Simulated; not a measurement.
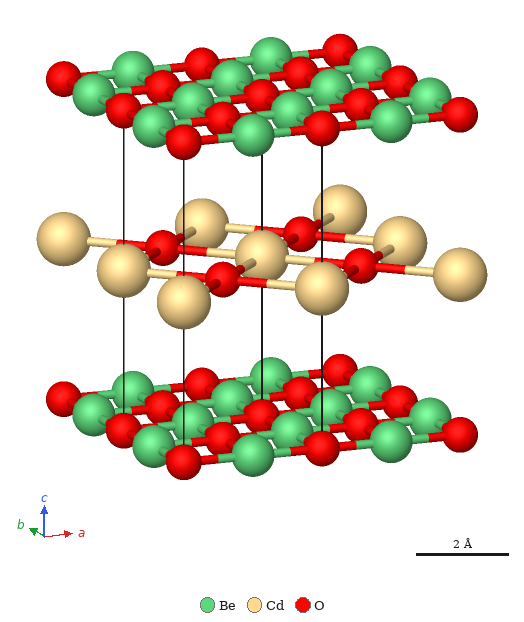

**Figure 1.** The structure as given in the input (ball-and-stick view of the cell of the calculation, repeated 2 × 2 × 1, seen slightly off an axis). Near neighbours in the crystal (not all of them lie inside the picture): Be has 4 O at 1.65 Å; Cd has 4 O at 2.33 Å; O has 4 Be at 1.65 Å; O has 4 Cd at 2.33 Å.

# Geometry relaxation of Be$_{2}$CdO$_{3}$

The run: geometry relaxation of Be$_{2}$CdO$_{3}$ (6 atoms in the cell). Method and program: DFT PBE, scalar-relativistic, plane waves, PAW, no spin polarisation.

The structure was made by a generator, so it may or may not be a known phase.

Input file
```yaml
crystal:
  lattice:
    - [3.2976533865, 0.0, 0.0]
    - [0.0, 3.2976533865, 0.0]
    - [0.0, 0.0, 7.1987406948]
  atoms:
    - { symbol: Be, position: [0.0, 0.5, 0.0] }
    - { symbol: Be, position: [0.5, 0.0, 0.0] }
    - { symbol: Cd, position: [0.0, 0.0, 0.5] }
    - { symbol: O, position: [0.5, 0.5, 0.0] }
    - { symbol: O, position: [0.0, 0.0, 0.0] }
    - { symbol: O, position: [0.5, 0.5, 0.5] }
basis:
  ecutwfc: 420
kpoints:
  mp_grid: { grid: [6, 6, 4] }
hamiltonian:
  xc: pbe
scf:
  occupations: { method: gaussian, width: 0.1 }
  lower_state_search: "off"
output:
  forces: true
  stress: true
  eigenvalues: true
relax:
  adjacent_minimum: "off"
  f_tol: 0.04
  max_steps: 70
  cell: { stress_tol: 0.4 }
```

Machine: 1 thread of Intel Xeon @ 2.50GHz (Skylake/Cascade Lake), 189 GiB of memory available, shared host.

Command:
```bash
dft run input.yaml --threads 1 --pin off --max-ram 2560MiB --backend cpu --events-out ev --progress --plain --runs-dir out
```

Output
```
Engine: dft, x86_64-unknown-linux-gnu
Pseudopotentials: kind: paw
Pseudopotential: Be, paw, valence charge 2, recommended cutoff 420 eV (normal), Be.paw
Pseudopotential: Cd, paw, valence charge 20, recommended cutoff 420 eV (normal), Cd.paw
Pseudopotential: O, paw, valence charge 6, recommended cutoff 420 eV (normal), O.paw
Functional definition: PBE
  parameter kappa = 0.804
  parameter beta = 0.06672455060314922
  exchange = pbe_x(kappa = kappa, mu = beta*pi^2/3)
  correlation = pbe_c(beta = beta)
Crystal: 6 atoms, lattice volume = 78.283 Å³
Basis set: ecut = 420 eV, 1553 PW (Γ), exchange–correlation on 48×48×100 points (8 copies of the dense FFT grid, shifted against one another)
Bands: 27, of which v1, the nominal top of the filled ones, is band 21 counted from 1 (20 counted from 0)
Symmetry: 16 space group operations
Space group: P4/mmm (ITA 123), of the structure as read, at distance tolerance 4.3e-5 Å
k-points: 30 of 144
Non-local potential: Be, projectors of the file, l = 0: 2, l = 1: 2, l = 2: 1
Non-local potential: Cd, projectors of the file, l = 0: 3, l = 1: 2, l = 2: 2, l = 3: 1
Non-local potential: O, projectors of the file, l = 0: 2, l = 1: 2, l = 2: 1
PAW form: soft (Blöchl's): semilocal exchange-correlation on the pseudo side does not see the compensation charge
PAW one-centre angular grid: Be, 110 points (default); XC on 64 Gauss nodes
PAW one-centre angular grid: Cd, 590 points (default); XC on 64 Gauss nodes
PAW one-centre angular grid: O, 110 points (default); XC on 64 Gauss nodes
Initial density: superposition of atomic densities (neutral atoms: chi_scale 0, normalization atom), corrected by the library's trained network
Initial wavefunctions: pseudopotential atomic-orbital guess
Functional: x = pbe(κ = 0.804, μ = 0.2195149727645171), c = pbe(β = 0.06672455060314922)
SCF iter   1: F=—  HF=-10144.741387 eV  |F-HF|=—  |Δ(HF+E_count)|=         —  Δρ=4.10e-3  dr2=1.40e-2  ethr=1.77e-3  ⟨swp⟩=5.7  Hψ=3696  notcnv=0  defer=2
preconditioner: auto → LDOS  [insulator: Δε(μ)=0.182 eV  Ē_g=13.496 eV  σ=0.100 eV  W_gap=0.63  n_scr=16 (ndim 8)  ℏωp=24.5 eV  f_vac=0.156  D(μ)=0.66/eV (n_scr^D=2)  ε∞_Penn≈4.3  β→1.0]
SCF iter   2: F=—  HF=-10144.745888 eV  |F-HF|=—  |Δ(HF+E_count)|=   4.50e-3  Δρ=7.19e-3  dr2=5.01e-2  ethr=3.33e-5  ⟨swp⟩=2.0  Hψ=1690  notcnv=0  defer=46
SCF iter   3: F=—  HF=-10144.738266 eV  |F-HF|=—  |Δ(HF+E_count)|=   7.62e-3  Δρ=1.85e-3  dr2=2.69e-3  ethr=3.33e-5  ⟨swp⟩=2.0  Hψ=1389  notcnv=0  defer=46
SCF iter   4: F=—  HF=-10144.737786 eV  |F-HF|=—  |Δ(HF+E_count)|=   4.80e-4  Δρ=9.54e-4  dr2=6.95e-4  ethr=6.41e-6  ⟨swp⟩=2.7  Hψ=1475  notcnv=0  defer=35
SCF iter   5: F=—  HF=-10144.737607 eV  |F-HF|=—  |Δ(HF+E_count)|=   1.79e-4  Δρ=2.87e-4  dr2=1.11e-4  ethr=1.65e-6  ⟨swp⟩=2.0  Hψ=1209  notcnv=0  defer=35
SCF iter   6: F=—  HF=-10144.737573 eV  |F-HF|=—  |Δ(HF+E_count)|=   3.41e-5  Δρ=1.01e-4  dr2=1.80e-5  ethr=2.65e-7  ⟨swp⟩=2.0  Hψ=990  notcnv=0  defer=35
SCF iter   7: F=—  HF=-10144.737593 eV  |F-HF|=—  |Δ(HF+E_count)|=   1.97e-5  Δρ=6.15e-5  dr2=4.82e-6  ethr=4.29e-8  ⟨swp⟩=2.0  Hψ=1258  notcnv=0  defer=35
SCF iter   8: F=—  HF=-10144.737592 eV  |F-HF|=—  |Δ(HF+E_count)|=   1.21e-6  Δρ=2.41e-5  dr2=7.58e-7  ethr=1.15e-8  ⟨swp⟩=2.2  Hψ=975  notcnv=0  defer=35
SCF iter   9: F=—  HF=-10144.737592 eV  |F-HF|=—  |Δ(HF+E_count)|=   1.74e-7  Δρ=9.53e-6  dr2=1.62e-7  ethr=1.81e-9  ⟨swp⟩=1.4  Hψ=818  notcnv=0  defer=35
SCF iter  10: F=-10144.737591 eV  HF=-10144.737591 eV  |F-HF|=3.83e-9  |Δ(HF+E_count)|=   5.77e-8  Δρ=1.62e-6  dr2=4.18e-9  ethr=2.38e-10  ⟨swp⟩=8.9  Hψ=2981  notcnv=0
SCF 1 converged in 10 iterations: F = -10144.737591 eV  dr2 = 4.18e-9
  greatest PAW one-centre occupation: 1.000 electrons in one spin orbital (limit 2), on the Cd atom at site 2 (counted from 0), in its partial waves of l = 0
relax step   1: F+E_penalty+E_count = -10144.73759145 eV  Δ(F+E_penalty+E_count) = +0.000e0 eV  max|allowed force component| = 1.180e-29 eV/Å  Δτ_max = 0.0000 Å  P = +0.035 GPa  Ω = 78.283 Å³  (10 SCF iters, dr2 threshold 1.00e-7 eV, accepted)
Initial density: handed on by an earlier stage of this run
Initial wavefunctions: pseudopotential atomic-orbital guess (no wavefunctions were taken with the density)
iter 1 solved again at ethr=5.72e-7 eV; its pass at ethr=3.10e-3 eV (dr2=2.40e-4 eV) is discarded
SCF iter   1: F=—  HF=-10144.737553 eV  |F-HF|=—  |Δ(HF+E_count)|=         —  Δρ=8.60e-6  dr2=2.62e-8  ethr=5.72e-7  ⟨swp⟩=2.6  Hψ=5335  notcnv=0
eigensolver tolerance schedule: the retry pair's looser diagonalisation over-reported the residual by 9176.49 of it (diagonalisation noise at an unbounded share of the residual, at the tolerance the schedule requests for it); recorded, not acted on — ethr = c·dr2/N_el stays at c = 1.0e-1
preconditioner: auto → LDOS  [insulator: Δε(μ)=0.218 eV  Ē_g=13.501 eV  σ=0.100 eV  W_gap=0.67  n_scr=16 (ndim 8)  ℏωp=24.5 eV  f_vac=0.171  D(μ)=0.68/eV (n_scr^D=2)  ε∞_Penn≈4.3  β→1.0]
SCF iter   2: F=—  HF=-10144.737591 eV  |F-HF|=—  |Δ(HF+E_count)|=   3.89e-5  Δρ=1.32e-5  dr2=7.13e-8  ethr=6.24e-11  ⟨swp⟩=3.0  Hψ=1826  notcnv=0
SCF iter   3: F=—  HF=-10144.737591 eV  |F-HF|=—  |Δ(HF+E_count)|=   6.80e-9  Δρ=4.89e-6  dr2=7.18e-9  ethr=6.24e-11  ⟨swp⟩=2.0  Hψ=1294  notcnv=0
SCF iter   4: F=—  HF=-10144.737591 eV  |F-HF|=—  |Δ(HF+E_count)|=   3.63e-9  Δρ=3.97e-6  dr2=4.80e-9  ethr=9.14e-12  ⟨swp⟩=5.1  Hψ=2763  notcnv=0
SCF iter   5: F=-10144.737591 eV  HF=-10144.737591 eV  |F-HF|=5.86e-10  |Δ(HF+E_count)|=   2.73e-9  Δρ=9.94e-7  dr2=6.52e-10  ethr=9.14e-12  ⟨swp⟩=4.0  Hψ=2387  notcnv=0
SCF 2 converged in 5 iterations: F = -10144.737591 eV  dr2 = 6.52e-10
relax step   2: F+E_penalty+E_count = -10144.73759145 eV  Δ(F+E_penalty+E_count) = -1.819e-9 eV  max|allowed force component| = 2.201e-29 eV/Å  Δτ_max = 0.0000 Å  P = +0.035 GPa  Ω = 78.283 Å³  stress off target by 3.01e-1 GPa  SCF on the basis re-selected at this cell (its energy is not comparable with the rows above)  (5 SCF iters)
```

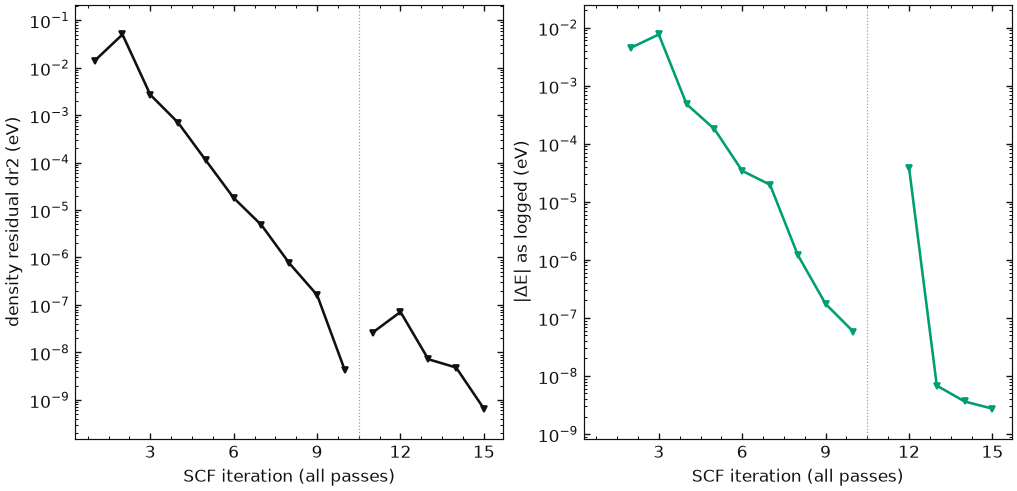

**Figure 2.** Convergence of the self-consistent field: density residual dr2 and size of the energy change against the SCF iteration. The dotted lines part the SCF passes of the relaxation: geometry steps, rejected trials and re-solves on a re-selected basis. The passes take 10 and 5 iterations.

```
basis re-selected at this cell: Δ(F+E_penalty+E_count) = -1.819e-9 eV, ΔP = -0.000 GPa vs the last step (what re-selecting the basis moved, of the pressure what is left beyond the Pulay correction that the steps carried, after the strain that the cell walked since its last selection, with what the two solves' SCF thresholds leave and, on support functions, any second-order correction that the steps lacked; it is no measure of the basis error at this ecutwfc). This SCF's stress stands 3.01e-1 GPa from its target on what of the cell is left free (relax.cell.stress_tol is 4.00e-1 GPa) and its largest allowed force component is 2.20e-29 eV/Å (relax.f_tol is 4.00e-2 eV/Å): within both
SCF converged after 5 iterations
Free energy (F): -10144.737591 eV
Harris-Foulkes:  -10144.737591 eV  (|F-HF|=5.86e-10)
Internal energy: -10144.734188 eV  (E = F + TS)
E sigma→0 (E₀):  -10144.735890 eV
Entropy (-TS):   -0.003404 eV (-0.567 meV/atom)
Fermi energy:    5.450820 eV
--- Per-component energies (eV) ---
  E_band       = -583.507907
  E_kinetic    = 1074.948823
  E_local      = -5563.149702  (includes V_loc(G=0)·N_el)
  E_nonlocal   = 188.503805
  E_hartree    = 2457.159872
  E_xc         = -436.775847
  E_vxc        = -544.420159  (∫ρ·V_xc dr)
  E_paw        = -4679.007174  (= ΣΔE_a)
  E_vpaw       = -653.718649  (= ΣTr[D̂ρ^β])
  E_aug_tail   = 0.007405  (compensation charges beyond the density's cutoff)
  E_ewald      = -3186.421369
  E_smearing   = -0.003404  (= −TS)
  E_closure    = -0.000000  (closes the sum)
  Σ components = -10144.737591   (vs F -10144.737591, Δ=0.00e0)
--- Forces (eV/Å), atoms counted from 1 ---
  atom   1  Be     0.00000000     0.00000000     0.00000000
  atom   2  Be    -0.00000000     0.00000000     0.00000000
  atom   3  Cd     0.00000000     0.00000000     0.00000000
  atom   4  O      0.00000000    -0.00000000     0.00000000
  atom   5  O     -0.00000000    -0.00000000     0.00000000
  atom   6  O      0.00000000     0.00000000     0.00000000
  max |Σ_I F_I| component: 2.89e-29 eV/Å
--- Stress (GPa, compression-positive) ---
       -0.097911       0.000000       0.000000
        0.000000      -0.097911       0.000000
        0.000000       0.000000       0.301167
  P = ⅓ Tr σ = 0.0351 GPa (0.351 kbar)
--- Band table (eV; the first three rows and the last of 30) ---
  k-point 0: bands = ["-95.7686", "-56.9986", "-56.7702", "-56.7702", "-14.3024", "-11.1862", "-10.7730", "-2.0611", "-1.7964", "-1.7964", "-1.7067", "-1.6190", "-1.6190", "-1.3982", "0.1103", "3.5728", "3.5728", "3.6947", "3.7342", "3.7342", "4.5008", "5.1497", "10.3649", "11.1879", "14.7379", "15.4755", "16.1015"]
  k-point 1: bands = ["-95.7686", "-56.9986", "-56.7702", "-56.7702", "-14.3022", "-11.1867", "-10.7732", "-2.0611", "-1.7997", "-1.7997", "-1.7267", "-1.6153", "-1.6153", "-1.3982", "0.1722", "3.5269", "3.5729", "3.5729", "3.7338", "3.7338", "4.4947", "5.3953", "9.4425", "12.3890", "14.7509", "15.4442", "15.5951"]
  k-point 2: bands = ["-95.7686", "-56.9986", "-56.7702", "-56.7702", "-14.3020", "-11.1872", "-10.7733", "-2.0611", "-1.8032", "-1.8032", "-1.7460", "-1.6117", "-1.6117", "-1.3982", "0.2352", "3.3831", "3.5727", "3.5727", "3.7331", "3.7331", "4.4891", "5.6364", "8.9163", "13.4760", "14.7649", "14.8093", "15.4123"]
  k-point 29: bands = ["-95.7678", "-56.9974", "-56.7786", "-56.7786", "-13.0251", "-12.8547", "-10.8527", "-1.9145", "-1.9145", "-1.7552", "-1.7552", "-1.6856", "-1.1515", "-0.8679", "2.1668", "2.1668", "2.9110", "3.1960", "4.5244", "5.1387", "5.1387", "8.3719", "10.4873", "10.4873", "12.3777", "14.5612", "14.5612"]
--- Relaxed structure (1 steps of the walk, 1 accepted, 1 SCFs on fresh bases) ---
  F+E_penalty+E_count = -10144.73759145 eV   max|allowed force component| = 2.201e-29 eV/Å   (the final SCF, on the basis selected at the relaxed cell)
  cell:  # Å, volume = 78.2828 Å³
    - [3.2976533865, 0.0, 0.0]
    - [0.0, 3.2976533865, 0.0]
    - [0.0, 0.0, 7.1987406948]
  atoms:
    - { symbol: Be, position: [0.0, 0.5, 0.0] }
    - { symbol: Be, position: [0.5, 0.0, 0.0] }
    - { symbol: Cd, position: [0.0, 0.0, 0.5] }
    - { symbol: O, position: [0.5, 0.5, 0.0] }
    - { symbol: O, position: [0.0, 0.0, 0.0] }
    - { symbol: O, position: [0.5, 0.5, 0.5] }
```

Trajectory as extended XYZ (Å, eV, eV/Å), 2 frames, from step=1 to step=2
```
6
Lattice="3.2977 0.0000 0.0000 0.0000 3.2977 0.0000 0.0000 0.0000 7.1987" Properties=species:S:1:pos:R:3:forces:R:3 step=1 energy=-10144.73759 pressure_GPa=0.04
Be    0.0000    1.6488    0.0000    0.0000   0.0000   0.0000
Be    1.6488    0.0000    0.0000    0.0000   0.0000   0.0000
Cd    0.0000    0.0000    3.5994    0.0000   0.0000   0.0000
O     1.6488    1.6488    0.0000    0.0000   0.0000   0.0000
O     0.0000    0.0000    0.0000    0.0000   0.0000   0.0000
O     1.6488    1.6488    3.5994    0.0000   0.0000   0.0000
6
Lattice="3.2977 0.0000 0.0000 0.0000 3.2977 0.0000 0.0000 0.0000 7.1987" Properties=species:S:1:pos:R:3:forces:R:3 step=2 energy=-10144.73759 pressure_GPa=0.04
Be    0.0000    1.6488    0.0000    0.0000   0.0000   0.0000
Be    1.6488    0.0000    0.0000    0.0000   0.0000   0.0000
Cd    0.0000    0.0000    3.5994    0.0000   0.0000   0.0000
O     1.6488    1.6488    0.0000    0.0000   0.0000   0.0000
O     0.0000    0.0000    0.0000    0.0000   0.0000   0.0000
O     1.6488    1.6488    3.5994    0.0000   0.0000   0.0000
```

Summary

- outcome: converged
- space group (tolerance 0.01 Å): P4/mmm (123)
- electrons treated: 42
- free energy: −10144.7376 eV
- Fermi energy: 5.451 eV
- gap on the k-point mesh: none (metallic)
- pressure: 0.04 GPa
- final volume: 78.28 Å³
- largest force (length of the vector) at the end: under 0.001 eV/Å
- final cell: a = 3.298 Å, b = 3.298 Å, c = 7.199 Å, α = 90.00°, β = 90.00°, γ = 90.00°
- wall time: 17 s
- peak memory: 0.4 GiB
